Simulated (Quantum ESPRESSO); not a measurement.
# AgI (Fm-3m): phonons by linear response

How does AgI (Fm-3m) vibrate, and is this structure a minimum?

Main program and level: Quantum ESPRESSO 7.5; DFT LDA, scalar-relativistic, plane waves, PseudoDojo norm-conserving pseudopotentials.

## (1) Set-up

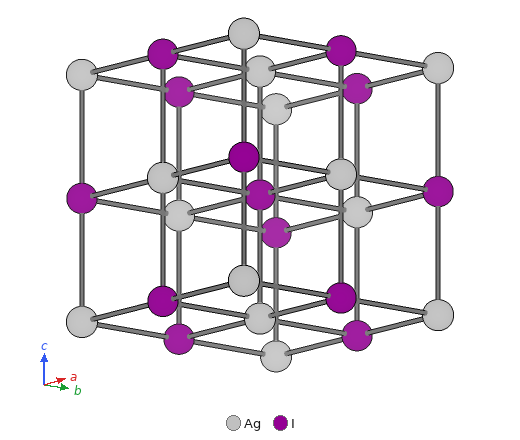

Start, viewed from a free direction; silver light grey, iodine purple. This picture shows the conventional cell, with its axes. Some periodic images of atoms are drawn too.

Coordinates:

```
Ag I
1.0
    -3.08450    0.00000    3.08450
     0.00000    3.08450    3.08450
    -3.08450    3.08450    0.00000
Ag I
1 1
Direct
  0.00000 0.00000 0.00000
  0.50000 0.50000 0.50000
```

## (2) A probe with smearing

Before anything dear is run, a loose run with smearing shows whether this is a metal and how far the cell is from rest.

Input file probe.in:

```
&CONTROL
  calculation = 'scf'
  prefix      = 'x'
  outdir      = './tmp'
  pseudo_dir  = './pseudo'
  tprnfor     = .true.
  tstress     = .true.
  verbosity   = 'high'
/
&SYSTEM
  ibrav       = 2
  celldm(1)   = 11.65772046
  nat         = 2
  ntyp        = 2
  ecutwfc     = 86.0
  occupations = 'smearing'
  smearing    = 'gaussian'
  degauss     = 0.01
/
&ELECTRONS
  conv_thr         = 1.0d-07
  mixing_beta      = 0.7
  electron_maxstep = 100
/
ATOMIC_SPECIES
 Ag    107.8682  Ag.upf
 I     126.9045  I.upf
ATOMIC_POSITIONS crystal
 Ag     0.000000000   0.000000000   0.000000000
 I      0.500000000   0.500000000   0.500000000
K_POINTS automatic
 6 6 6 0 0 0
```

Launch:

```bash
$ OMP_NUM_THREADS=1 mpirun -n 4 pw.x -nk 4 -in probe.in > probe.out
```

The program printed:

```text
[banners, grids, parts of the stress and lines that vanish by symmetry left out]
Program PWSCF v.7.5
     bravais-lattice index     =            2
     lattice parameter (alat)  =      11.6577  a.u.
[...]
kinetic-energy cutoff     =      86.0000  Ry
     charge density cutoff     =     344.0000  Ry
     scf convergence threshold =      1.0E-07
[...]
Exchange-correlation= SLA  PW   NOGX NOGC
                           (   1   4   0   0   0   0   0)
[...]
48 Sym. Ops., with inversion, found
[...]
(     0          1          0      )
                  (     0          0          1      )
[...]
(  0.0000000  1.0000000  0.0000000 )
                  (  0.0000000  0.0000000  1.0000000 )
[...]
(     1          0         -1      )
                  (     0          0         -1      )
[...]
(  0.0000000 -1.0000000  0.0000000 )
[...]
(     0          1         -1      )
                  (     0          1          0      )
[...]
( -1.0000000  0.0000000  0.0000000 )
                  (  0.0000000  1.0000000  0.0000000 )
[...]
number of k points=    16  Gaussian smearing, width (Ry)=  0.0100
[...]
End of self-consistent calculation
[...]
the Fermi energy is     7.4006 ev
!    total energy              =    -336.00921662 Ry
[...]
convergence has been achieved in   7 iterations
[...]
atom    1 type  1   force =     0.00000000    0.00000000    0.00000000
     atom    2 type  2   force =     0.00000000    0.00000000    0.00000000
[...]
Total force =     0.000000     Total SCF correction =     0.000000
[...]
total   stress  (Ry/bohr**3)                   (kbar)     P=      -51.42
[...]
XML data file, charge density, pseudopotentials, collected wavefunctions

   JOB DONE.
```

Run time: 5.9 s. Hardware: 4 MPI ranks of Arm Neoverse V2, shared host; 23 s of CPU time.

Numbers from this step:

| Item | Value |
| --- | --- |
| volume per atom | 29.35 Å³ |
| pressure | -5.142 GPa |
| gap on the k-mesh | 0.5124 eV |

A gap of 0.51 eV opens on this mesh, so the crystal is taken as an insulator; the start stands at -5.1 GPa.

## (3) Relaxation

The harmonic expansion starts where the forces on the atoms vanish, and stress shifts the frequencies, so cell and atoms are relaxed with tight thresholds.

Input file relax.in:

```
&CONTROL
  calculation   = 'vc-relax'
  prefix        = 'x'
  outdir        = './tmp'
  pseudo_dir    = './pseudo'
  tprnfor       = .true.
  tstress       = .true.
  forc_conv_thr = 2.0d-05
  etot_conv_thr = 1.0d-07
  nstep         = 40
/
&SYSTEM
  ibrav       = 2
  celldm(1)   = 11.65772046
  nat         = 2
  ntyp        = 2
  ecutwfc     = 86.0
  occupations = 'fixed'
  nbnd        = 15
/
&ELECTRONS
  conv_thr         = 1.0d-11
  mixing_beta      = 0.7
  electron_maxstep = 100
/
&IONS
/
&CELL
  press_conv_thr = 0.1
/
ATOMIC_SPECIES
 Ag    107.8682  Ag.upf
 I     126.9045  I.upf
ATOMIC_POSITIONS crystal
 Ag     0.000000000   0.000000000   0.000000000
 I      0.500000000   0.500000000   0.500000000
K_POINTS automatic
 8 8 8 0 0 0
```

Launch:

```bash
$ OMP_NUM_THREADS=1 mpirun -n 4 pw.x -nk 4 -in relax.in > relax.out
```

The program printed:

```text
[banners, grids, parts of the stress and lines that vanish by symmetry left out]
[banner, memory and clock lines left out]
Program PWSCF v.7.5

[...]
kinetic-energy cutoff     =      86.0000  Ry
     charge density cutoff     =     344.0000  Ry
     scf convergence threshold =      1.0E-11
[...]
energy convergence thresh.=      1.0E-07
     force convergence thresh. =      2.0E-05
     press convergence thresh. =      1.0E-01
     Exchange-correlation= SLA  PW   NOGX NOGC
                           (   1   4   0   0   0   0   0)
[...]
48 Sym. Ops., with inversion, found
[...]
number of k points=    29
[...]
End of self-consistent calculation
[...]
highest occupied, lowest unoccupied level (ev):     7.1252    7.6394
!    total energy              =    -336.00942828 Ry
[...]
convergence has been achieved in   9 iterations
[...]
atom    1 type  1   force =    -0.00000000   -0.00000000    0.00000000
     atom    2 type  2   force =     0.00000000   -0.00000000    0.00000000
     Total force =     0.000000     Total SCF correction =     0.000000
[...]
total   stress  (Ry/bohr**3)                   (kbar)     P=      -51.56
[...]
number of bfgs steps    =   0
[...]
CELL_PARAMETERS (alat= 11.65772046)
[...]
ATOMIC_POSITIONS (crystal)
Ag               0.0000000000       -0.0000000000       -0.0000000000
I                0.5000000000        0.5000000000        0.5000000000
[...]
New effective cutoffs (rho, wfc):  350.05   87.53
[...]
End of self-consistent calculation
[...]
highest occupied, lowest unoccupied level (ev):     7.5443    7.9911
!    total energy              =    -336.01279519 Ry
[...]
convergence has been achieved in   6 iterations
[...]
atom    1 type  1   force =     0.00000000    0.00000000    0.00000000
     atom    2 type  2   force =     0.00000000    0.00000000    0.00000000
     Total force =     0.000000     Total SCF correction =     0.000000
[...]
total   stress  (Ry/bohr**3)                   (kbar)     P=      -44.16
[...]
number of bfgs steps    =   1
[...]
WARNING: bfgs curvature condition failed, Theta= 0.951
[...]
CELL_PARAMETERS (alat= 11.65772046)
[...]
ATOMIC_POSITIONS (crystal)
Ag               0.0000000000       -0.0000000000       -0.0000000000
I                0.5000000000        0.5000000000        0.5000000000
[...]
New effective cutoffs (rho, wfc):  359.52   89.89
[...]
End of self-consistent calculation
[...]
highest occupied, lowest unoccupied level (ev):     8.2037    8.5440
!    total energy              =    -336.01666404 Ry
[...]
convergence has been achieved in  11 iterations
[...]
atom    1 type  1   force =     0.00000000    0.00000000    0.00000000
     atom    2 type  2   force =     0.00000000    0.00000000    0.00000000
     Total force =     0.000000     Total SCF correction =     0.000000
[...]
total   stress  (Ry/bohr**3)                   (kbar)     P=      -30.34
[...]
number of bfgs steps    =   2
[...]
CELL_PARAMETERS (alat= 11.65772046)
[...]
ATOMIC_POSITIONS (crystal)
[...]
New effective cutoffs (rho, wfc):  374.47   93.63
[...]
End of self-consistent calculation
[...]
total   stress  (Ry/bohr**3)                   (kbar)     P=       -1.96
[...]
number of bfgs steps    =   3
[...]
CELL_PARAMETERS (alat= 11.65772046)
[...]
ATOMIC_POSITIONS (crystal)
[...]
New effective cutoffs (rho, wfc):  375.49   93.89
[...]
End of self-consistent calculation
[...]
highest occupied, lowest unoccupied level (ev):     9.3404    9.4973
!    total energy              =    -336.01922591 Ry
[...]
convergence has been achieved in   6 iterations
[...]
atom    1 type  1   force =     0.00000000    0.00000000   -0.00000000
     atom    2 type  2   force =     0.00000000    0.00000000    0.00000000
     Total force =     0.000000     Total SCF correction =     0.000000
[...]
total   stress  (Ry/bohr**3)                   (kbar)     P=        0.30
[...]
number of bfgs steps    =   4
[...]
CELL_PARAMETERS (alat= 11.65772046)
[...]
ATOMIC_POSITIONS (crystal)
[...]
New effective cutoffs (rho, wfc):  375.35   93.85
[...]
End of self-consistent calculation
[...]
highest occupied, lowest unoccupied level (ev):     9.3307    9.4891
!    total energy              =    -336.01922610 Ry
[...]
convergence has been achieved in   5 iterations
[...]
atom    1 type  1   force =     0.00000000    0.00000000    0.00000000
     atom    2 type  2   force =     0.00000000    0.00000000    0.00000000
     Total force =     0.000000     Total SCF correction =     0.000000
[...]
total   stress  (Ry/bohr**3)                   (kbar)     P=       -0.00
[...]
number of bfgs steps    =   5
[...]
small trust_radius: resetting bfgs history
[...]
CELL_PARAMETERS (alat= 11.65772046)
[...]
ATOMIC_POSITIONS (crystal)
[...]
New effective cutoffs (rho, wfc):  375.35   93.85
[...]
End of self-consistent calculation
[...]
highest occupied, lowest unoccupied level (ev):     9.3307    9.4891
!    total energy              =    -336.01922610 Ry
[...]
convergence has been achieved in   1 iterations
[...]
atom    1 type  1   force =    -0.00000000   -0.00000000   -0.00000000
     atom    2 type  2   force =     0.00000000   -0.00000000   -0.00000000
     Total force =     0.000000     Total SCF correction =     0.000000
[...]
total   stress  (Ry/bohr**3)                   (kbar)     P=       -0.00
[...]
bfgs converged in   7 scf cycles and   6 bfgs steps
[...]
End of BFGS Geometry Optimization
     Final enthalpy           =    -336.0192261023 Ry
     File ./tmp/x.bfgs deleted, as requested
[...]
CELL_PARAMETERS (alat= 11.65772046)
[...]
ATOMIC_POSITIONS (crystal)
Ag               0.0000000000        0.0000000000       -0.0000000000
I                0.5000000000        0.5000000000        0.5000000000
[...]
Final scf calculation at the relaxed structure.
[...]
kinetic-energy cutoff     =      86.0000  Ry
     charge density cutoff     =     344.0000  Ry
     scf convergence threshold =      1.0E-13
[...]
press convergence thresh. =      1.0E-01
     Exchange-correlation= SLA  PW   NOGX NOGC
                           (   1   4   0   0   0   0   0)
[...]
48 Sym. Ops., with inversion, found
[...]
number of k points=    29
[...]
c_bands:  1 eigenvalues not converged
[...]
End of self-consistent calculation
[...]
highest occupied, lowest unoccupied level (ev):     9.3308    9.4892
!    total energy              =    -336.01920074 Ry
[...]
convergence has been achieved in  12 iterations
[...]
atom    1 type  1   force =     0.00000000    0.00000000   -0.00000000
     atom    2 type  2   force =    -0.00000000   -0.00000000    0.00000000
     Total force =     0.000000     Total SCF correction =     0.000000
[...]
total   stress  (Ry/bohr**3)                   (kbar)     P=       -0.13
[...]
XML data file, charge density, pseudopotentials, collected wavefunctions
```

The job ended after 68 s (4 MPI ranks; 4.6 min of CPU time).

The steps of the relaxation:

| step | energy less that of the first step (eV) | largest force (eV/Å) | pressure (GPa) | volume (Å³) |
| --- | --- | --- | --- | --- |
| 1 | 0.0000 | 0.0000 | -5.16 | 58.69 |
| 2 | -0.0458 | 0.0000 | -4.42 | 57.16 |
| 3 | -0.0984 | 0.0000 | -3.03 | 54.92 |
| 4 | -0.1332 | 0.0000 | -0.20 | 51.66 |
| 5 | -0.1333 | 0.0000 | 0.03 | 51.45 |
| 6 | -0.1333 | 0.0000 | 0.00 | 51.48 |
| 7 | -0.1333 | 0.0000 | 0.00 | 51.48 |
| 8 | -0.1330 | 0.0000 | -0.01 | 51.48 |

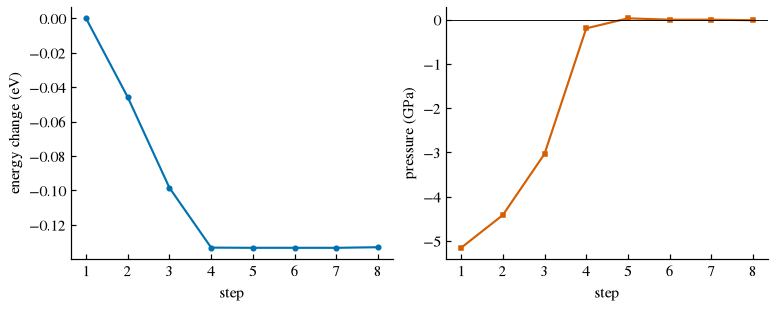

Energy and pressure along the relaxation.

| conventional cell, symmetrised | before | after | change |
| --- | --- | --- | --- |
| a (Å) | 6.169 | 5.905 | -4.3 % |
| b (Å) | 6.169 | 5.905 | -4.3 % |
| c (Å) | 6.169 | 5.905 | -4.3 % |
| volume (Å³/atom) | 29.35 | 25.74 | -12.3 % |

The relaxed structure:

```
CELL_PARAMETERS angstrom
-2.95262 0.00000 2.95262
0.00000 2.95262 2.95262
-2.95262 2.95262 0.00000
ATOMIC_POSITIONS crystal
Ag 0.00000 0.00000 0.00000
I 0.50000 0.50000 0.50000
```

The last row of the table of steps is pw.x's closing run on a basis chosen anew for the final cell, so its energy can jump.

This step gave:

```yaml
volume_per_atom: 25.74 Å³
pressure: -0.01300 GPa
gap_on_the_k_mesh: 0.1584 eV
```

The volume changes by -12.3 % from the cell with which this run began.

## (4) Ground state

The response is built on this ground state, so it is converged far tighter than an energy would need. With a gap, occupations are fixed, which also allows the response to an electric field.

Input file scf.in:

```
&CONTROL
  calculation = 'scf'
  prefix      = 'x'
  outdir      = './tmp'
  pseudo_dir  = './pseudo'
  tprnfor     = .true.
  tstress     = .true.
/
&SYSTEM
  ibrav       = 2
  celldm(1)   = 11.15929949
  nat         = 2
  ntyp        = 2
  ecutwfc     = 86.0
  occupations = 'fixed'
  nbnd        = 15
/
&ELECTRONS
  conv_thr         = 1.0d-12
  mixing_beta      = 0.7
  electron_maxstep = 100
/
ATOMIC_SPECIES
 Ag    107.8682  Ag.upf
 I     126.9045  I.upf
ATOMIC_POSITIONS crystal
 Ag     0.000000000   0.000000000   0.000000000
 I      0.500000000   0.500000000   0.500000000
K_POINTS automatic
 8 8 8 0 0 0
```

Launch:

```bash
$ OMP_NUM_THREADS=1 mpirun -n 4 pw.x -nk 4 -in scf.in > scf.out
```

The program printed:

```text
[banners, grids, parts of the stress and lines that vanish by symmetry left out]
[banner, memory and clock lines left out]
Program PWSCF v.7.5

[...]
kinetic-energy cutoff     =      86.0000  Ry
     charge density cutoff     =     344.0000  Ry
     scf convergence threshold =      1.0E-12
[...]
Exchange-correlation= SLA  PW   NOGX NOGC
                           (   1   4   0   0   0   0   0)
[...]
48 Sym. Ops., with inversion, found
[...]
number of k points=    29
[...]
End of self-consistent calculation
[...]
highest occupied, lowest unoccupied level (ev):     9.3308    9.4892
!    total energy              =    -336.01920074 Ry
[...]
convergence has been achieved in  11 iterations
[...]
atom    1 type  1   force =     0.00000000    0.00000000    0.00000000
     atom    2 type  2   force =     0.00000000   -0.00000000    0.00000000
     Total force =     0.000000     Total SCF correction =     0.000000
[...]
total   stress  (Ry/bohr**3)                   (kbar)     P=       -0.13
[...]
XML data file, charge density, pseudopotentials, collected wavefunctions
```

Run time: 11 s. Hardware: 4 MPI ranks.

The cell stands at -0.013 GPa, close enough for phonons.

(Part 1 of 3 ends here.)

[Host names and launcher messages were left out of these logs when they were recorded.]

[Logs are printed without paths, hosts, clocks, repeated set-up lines and the standing remarks that a program may print on its own settings, such as how far it seeks lower states.]

[Hosts, paths, dates, database ids (printed as entryN), source tags and the programs' standing remarks are cut or masked in the printed files.]
